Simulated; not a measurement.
```cif
data_structure
_symmetry_space_group_name_H-M 'P 1'
_symmetry_Int_Tables_number 1
_cell_length_a 5.0945
_cell_length_b 5.0945
_cell_length_c 4.0597
_cell_angle_alpha 90.000
_cell_angle_beta 90.000
_cell_angle_gamma 120.000
_cell_volume 91.25
loop_
_atom_site_label
_atom_site_type_symbol
_atom_site_fract_x
_atom_site_fract_y
_atom_site_fract_z
_atom_site_occupancy
Fe1 Fe 0.32515 0.16258 0.75000 1
Fe2 Fe 0.83743 0.16258 0.75000 1
Fe3 Fe 0.83743 0.67485 0.75000 1
Fe4 Fe 0.67485 0.83743 0.25000 1
Fe5 Fe 0.16258 0.83743 0.25000 1
Fe6 Fe 0.16258 0.32515 0.25000 1
Re1 Re 0.66667 0.33333 0.25000 1
Re2 Re 0.33333 0.66667 0.75000 1
```

Space group P6_3/mmc; the calculation finds a residual pressure of about −10 GPa at this fixed cell; computed without spin polarisation. The cell comes from a database of computed structures, not from a measurement.

Computed with DFT r2SCAN, scalar-relativistic, plane waves, PAW.

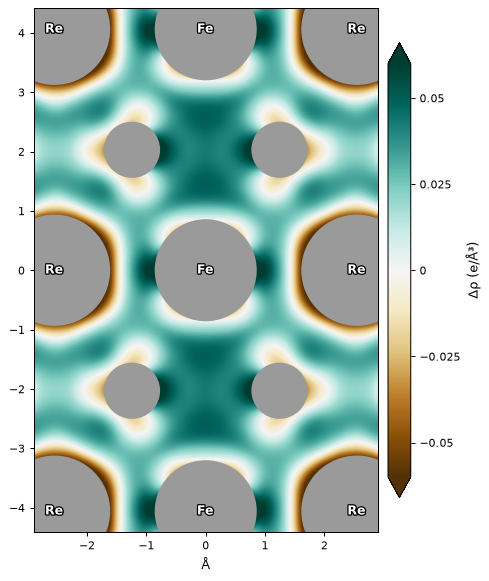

Fe$_{3}$Re. Deformation density (self-consistent density less superposed neutral spherical atoms): a map on the (100) plane of the conventional cell, with grey discs over the atomic cores. Cores are masked to 0.9 Å (Fe) and 0.9 Å (Re).

Core electrons are frozen (PAW), so the fields are smoothed inside the atomic spheres.

> What does the deformation density say about the bonding?

Fe–Fe (2.48 Å): Δρ is +0.03 e/Å³ at the midpoint (this contact isn't in the plane drawn). Fe–Re (2.53 Å): Δρ is +0.05 e/Å³ at the midpoint. Re–Re (3.57 Å): Δρ is +0.007 e/Å³ at the midpoint (this contact isn't in the plane drawn). Over the whole cell, outside the masked cores, the largest gain lies at the edge of the masked core of Fe, and the largest loss lies at the edge of the masked core of Re. The rearranged charge, half the integral of |Δρ|, is about 0.21 e an atom. Bader charges: Fe 0.00 and Re +0.01 e. Among metals such charges hang on how the charge between the atoms is shared out.

The run took 2.2 min on 2 threads of Arm Neoverse N1 (shared host), peak memory 0.82 GiB.
